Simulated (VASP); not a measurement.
# Geometry relaxation of TiAl (part 1 of 2)

The run: geometry relaxation of TiAl (P4/mmm, 2 atoms in the cell). Method and program: Kohn-Sham DFT of a periodic cell, PBEsol, VASP PAW PBE potentials, recommended, no spin polarisation (VASP 6.6.1).

The structure derives from an entry of the Crystallography Open Database.

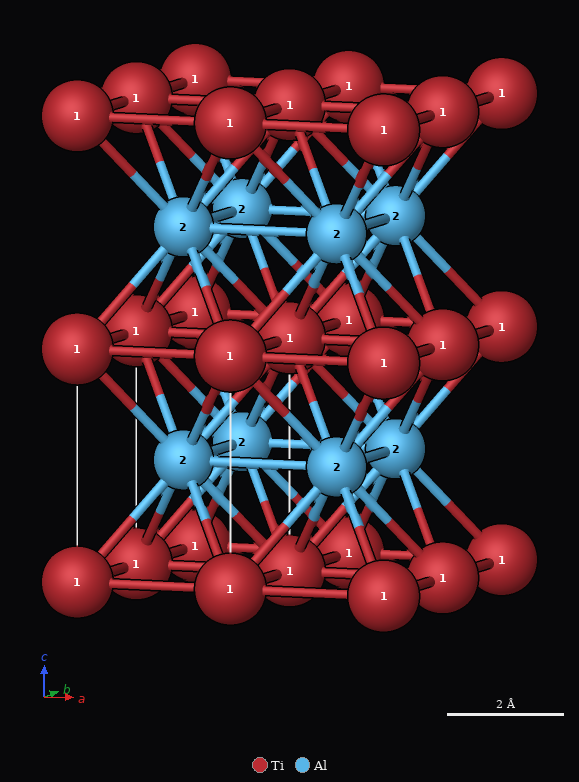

The input geometry (ball-and-stick view of the cell of the calculation, repeated 2 × 2 × 2, seen slightly off an axis; atoms are numbered from 1 in the order of the input). An atom can appear more than once, as a periodic image.

**INCAR**
```
SYSTEM = TiAl
PREC = Accurate
ENCUT = 600
EDIFF = 1E-6
ISMEAR = -1
SIGMA = 0.05
LREAL = .FALSE.
LASPH = .TRUE.
NELM = 100
ALGO = Normal
ISIF = 3
LWAVE = .FALSE.
LCHARG = .FALSE.
GGA = PS
IBRION = 2
NSW = 40
EDIFFG = -0.01
```

**KPOINTS**
```
regular mesh
0
G
  8 8 6
  0 0 0
```

**POSCAR**
```
TiAl
1.0
    2.8373000000      0.0000000000      0.0000000000
    0.0000000000      2.8373000000      0.0000000000
    0.0000000000      0.0000000000      4.0591000000
Ti Al
1 1
Direct
    0.0000000000      0.0000000000      0.0000000000
    0.5000000000      0.5000000000      0.5000000000
```

Launched with:
```bash
cat potpaw_PBE.64/Ti_sv/POTCAR potpaw_PBE.64/Al/POTCAR > POTCAR
mpirun -np 1 vasp_std > vasp.out
```

**OSZICAR**
```
N       E                     dE             d eps       ncg     rms          rms(c)
DAV:   1     0.944575758749E+02    0.94458E+02   -0.80639E+03  1323   0.151E+03
DAV:   2    -0.881045318088E+01   -0.10327E+03   -0.10059E+03  1329   0.348E+02
DAV:   3    -0.147608123710E+02   -0.59504E+01   -0.57224E+01  2114   0.809E+01
DAV:   4    -0.149664198314E+02   -0.20561E+00   -0.20318E+00  1647   0.130E+01
DAV:   5    -0.149770167751E+02   -0.10597E-01   -0.10592E-01  1966   0.259E+00    0.996E+00
DAV:   6    -0.133991909413E+02    0.15778E+01   -0.13101E+01  1646   0.398E+01    0.341E+00
DAV:   7    -0.132568997245E+02    0.14229E+00   -0.13861E+00  1546   0.120E+01    0.185E+00
DAV:   8    -0.132402056841E+02    0.16694E-01   -0.14757E-01  1524   0.437E+00    0.526E-01
DAV:   9    -0.132387415700E+02    0.14641E-02   -0.31631E-02  1630   0.236E+00    0.202E-01
DAV:  10    -0.132386176326E+02    0.12394E-03   -0.18445E-03  1608   0.487E-01    0.633E-02
DAV:  11    -0.132386272170E+02   -0.95844E-05   -0.65696E-04  1863   0.272E-01    0.481E-02
DAV:  12    -0.132386227855E+02    0.44314E-05   -0.58941E-05  1621   0.843E-02    0.104E-02
DAV:  13    -0.132386226629E+02    0.12266E-06   -0.16788E-06  1356   0.150E-02
   1 F= -.13238623E+02 E0= -.13229382E+02  d E =-.132386E+02
       N       E                     dE             d eps       ncg     rms          rms(c)
DAV:   1    -0.139601502759E+02   -0.72153E+00   -0.14570E+01  1452   0.583E+01    0.725E+00
DAV:   2    -0.133012089847E+02    0.65894E+00   -0.46427E+00  1531   0.279E+01    0.173E+00
DAV:   3    -0.132308819650E+02    0.70327E-01   -0.47977E-01  1491   0.686E+00    0.733E-01
DAV:   4    -0.132326530119E+02   -0.17710E-02   -0.10893E-01  1489   0.306E+00    0.438E-01
DAV:   5    -0.132395102496E+02   -0.68572E-02   -0.11070E-02  1764   0.100E+00    0.238E-01
DAV:   6    -0.132452803284E+02   -0.57701E-02   -0.11928E-02  2001   0.600E-01    0.141E-01
DAV:   7    -0.132458987713E+02   -0.61844E-03   -0.10071E-03  1643   0.273E-01    0.210E-02
DAV:   8    -0.132459308882E+02   -0.32117E-04   -0.15391E-04  1895   0.751E-02    0.288E-02
DAV:   9    -0.132459566424E+02   -0.25754E-04   -0.51575E-05  1560   0.675E-02    0.452E-03
DAV:  10    -0.132459568871E+02   -0.24476E-06   -0.65688E-06  1483   0.207E-02
   2 F= -.13245957E+02 E0= -.13236873E+02  d E =-.733422E-02
       N       E                     dE             d eps       ncg     rms          rms(c)
DAV:   1    -0.133793839246E+02   -0.13343E+00   -0.24290E+00  1505   0.244E+01    0.324E+00
DAV:   2    -0.132771147911E+02    0.10227E+00   -0.12046E+00  1612   0.132E+01    0.919E-01
DAV:   3    -0.132489257508E+02    0.28189E-01   -0.14380E-01  1532   0.387E+00    0.219E-01
DAV:   4    -0.132499772052E+02   -0.10515E-02   -0.15169E-02  1527   0.871E-01    0.138E-01
DAV:   5    -0.132520455835E+02   -0.20684E-02   -0.43579E-03  1822   0.529E-01    0.133E-01
DAV:   6    -0.132522240847E+02   -0.17850E-03   -0.72818E-04  1892   0.223E-01    0.802E-02
DAV:   7    -0.132523387127E+02   -0.11463E-03   -0.54568E-04  1681   0.228E-01    0.258E-02
DAV:   8    -0.132523365161E+02    0.21966E-05   -0.52231E-05  1469   0.761E-02    0.107E-02
DAV:   9    -0.132523401670E+02   -0.36509E-05   -0.12622E-05  1584   0.318E-02    0.476E-03
DAV:  10    -0.132523401149E+02    0.52015E-07   -0.25992E-06  1355   0.131E-02
   3 F= -.13252340E+02 E0= -.13243208E+02  d E =-.137175E-01
```

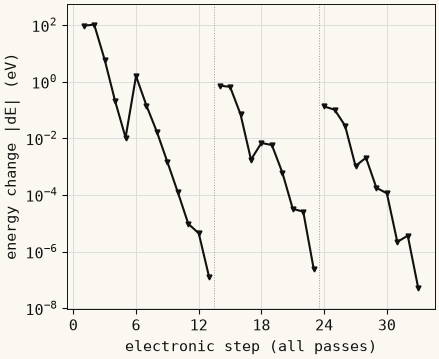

Convergence of the self-consistent field: energy change |dE| against the electronic step. Each stretch between dotted lines is the SCF of one geometry step of a relaxation. The 3 ionic steps take 10 to 13 electronic steps each. The density is held fixed in the first few steps, and dE rises again when its update begins.

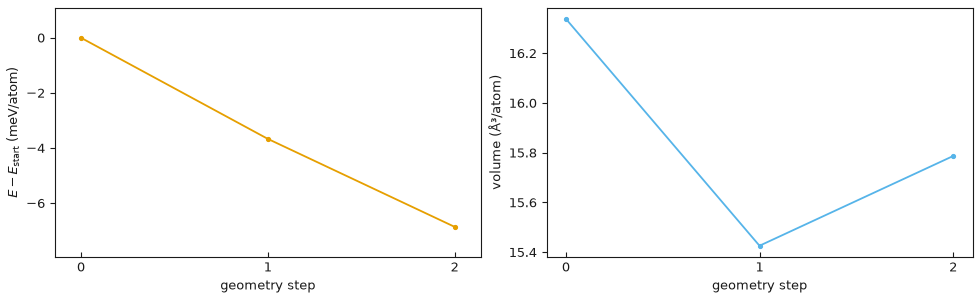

Progress of the relaxation, step by step (steps are counted from 0).

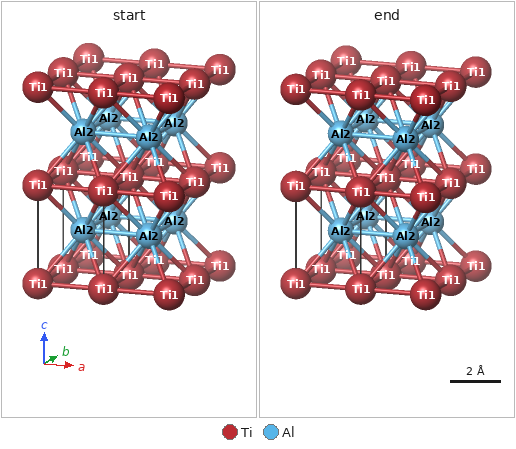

Before (left) and after (right) the relaxation, at one scale (ball-and-stick view of the cell of the calculation, repeated 2 × 2 × 2, seen slightly off an axis). The atoms keep their places relative to the cell (all moves are under 0.005 Å). Cell: a = b 2.837 → 2.805 Å (−1.1 %), c 4.059 → 4.013 Å (−1.1 %). Volume −3.4 %. Among the contacts that change: Ti1–Ti1 2.837 → 2.805 Å, Al2–Al2 2.837 → 2.805 Å, Ti1–Al2 2.854 → 2.821 Å. The space group stays P4/mmm (No. 123). After 2 geometry steps the energy has fallen by 6.9 meV per atom. All forces vanish by symmetry, so only the cell relaxes. (Atoms are counted from 1 in the order of the input.)

**Parts of OUTCAR**
```
SYSTEM = TiAl
   PREC = Accurate
   ENCUT = 600
   EDIFF = 1E-6
   ISMEAR = -1
   LREAL = .FALSE.
   LASPH = .TRUE.
   NELM = 100
   ISIF = 3
   GGA = PS
   IBRION = 2
   NSW = 40
   EDIFFG = -0.01

 ion  position               nearest neighbor table
   1  0.000  0.000  0.000-   2 2.85   2 2.85   2 2.85   2 2.85   2 2.85   2 2.85   2 2.85   2 2.85

   2  0.500  0.500  0.500-   1 2.85   1 2.85   1 2.85   1 2.85   1 2.85   1 2.85   1 2.85   1 2.85

  LATTYP: Found a simple tetragonal cell.
 ALAT       =     2.8373000000
 C/A-ratio  =     1.4306206605

  Lattice vectors:

 A1 = (   2.8373000000,   0.0000000000,   0.0000000000)
 A2 = (   0.0000000000,   2.8373000000,   0.0000000000)
 A3 = (   0.0000000000,   0.0000000000,   4.0591000000)

Analysis of symmetry for initial positions (statically):
=====================================================================
 Subroutine PRICEL returns:
 Original cell was already a primitive cell.

 Routine SETGRP: Setting up the symmetry group for a
 simple tetragonal supercell.

 Subroutine GETGRP returns: Found 16 space group operations
 (whereof 16 operations were pure point group operations)
 out of a pool of 16 trial point group operations.

The static configuration has the point symmetry D_4h.

Analysis of symmetry for dynamics (positions and initial velocities):
=====================================================================
 Subroutine PRICEL returns:
 Original cell was already a primitive cell.

 Routine SETGRP: Setting up the symmetry group for a
 simple tetragonal supercell.

 Subroutine GETGRP returns: Found 16 space group operations
 (whereof 16 operations were pure point group operations)
 out of a pool of 16 trial point group operations.

The dynamic configuration has the point symmetry D_4h.

 Subroutine INISYM returns: Found 16 space group operations
 (whereof 16 operations are pure point group operations),
 and found     1 'primitive' translations

----------------------------------------------------------------------------------------

                                     Primitive cell

  volume of cell :      32.6769

  direct lattice vectors                    reciprocal lattice vectors
     2.837300000  0.000000000  0.000000000     0.352447750  0.000000000  0.000000000
     0.000000000  2.837300000  0.000000000     0.000000000  0.352447750  0.000000000
     0.000000000  0.000000000  4.059100000     0.000000000  0.000000000  0.246360031

  length of vectors
     2.837300000  2.837300000  4.059100000     0.352447750  0.352447750  0.246360031

  position of ions in fractional coordinates (direct lattice)
     0.000000000  0.000000000  0.000000000
     0.500000000  0.500000000  0.500000000

  ion indices of the primitive-cell ions
   primitive index   ion index
                 1           1
                 2           2

----------------------------------------------------------------------------------------

 KPOINTS: regular mesh

Automatic generation of k-mesh.
 Grid dimensions read from file:
 generate k-points for:    8    8    6

 Generating k-lattice:

  Cartesian coordinates                     Fractional coordinates (reciprocal lattice)
     0.044055969  0.000000000  0.000000000     0.125000000  0.000000000  0.000000000
     0.000000000  0.044055969  0.000000000     0.000000000  0.125000000  0.000000000
     0.000000000  0.000000000  0.041060005     0.000000000  0.000000000  0.166666667

  Length of vectors
     0.044055969  0.044055969  0.041060005

  Shift w.r.t. Gamma in fractional coordinates (k-lattice)
     0.000000000  0.000000000  0.000000000

 Subroutine IBZKPT returns following result:
 ===========================================

 Found     60 irreducible k-points:

 Following reciprocal coordinates:
            Coordinates               Weight
  0.000000  0.000000  0.000000      1.000000
  0.125000  0.000000  0.000000      4.000000
  0.250000  0.000000  0.000000      4.000000
  0.375000  0.000000  0.000000      4.000000
  0.500000  0.000000  0.000000      2.000000
  0.125000  0.125000  0.000000      4.000000
  0.250000  0.125000  0.000000      8.000000
  0.375000  0.125000  0.000000      8.000000
  0.500000  0.125000  0.000000      4.000000
  0.250000  0.250000  0.000000      4.000000
  0.375000  0.250000  0.000000      8.000000
  0.500000  0.250000  0.000000      4.000000
  0.375000  0.375000  0.000000      4.000000
  0.500000  0.375000  0.000000      4.000000
  0.500000  0.500000  0.000000      1.000000
  0.000000  0.000000  0.166667      2.000000
  0.125000  0.000000  0.166667      8.000000
  0.250000  0.000000  0.166667      8.000000
  0.375000  0.000000  0.166667      8.000000
  0.500000  0.000000  0.166667      4.000000
  0.125000  0.125000  0.166667      8.000000
  0.250000  0.125000  0.166667     16.000000
  0.375000  0.125000  0.166667     16.000000
  0.500000  0.125000  0.166667      8.000000
 [... further k-points ...]
```
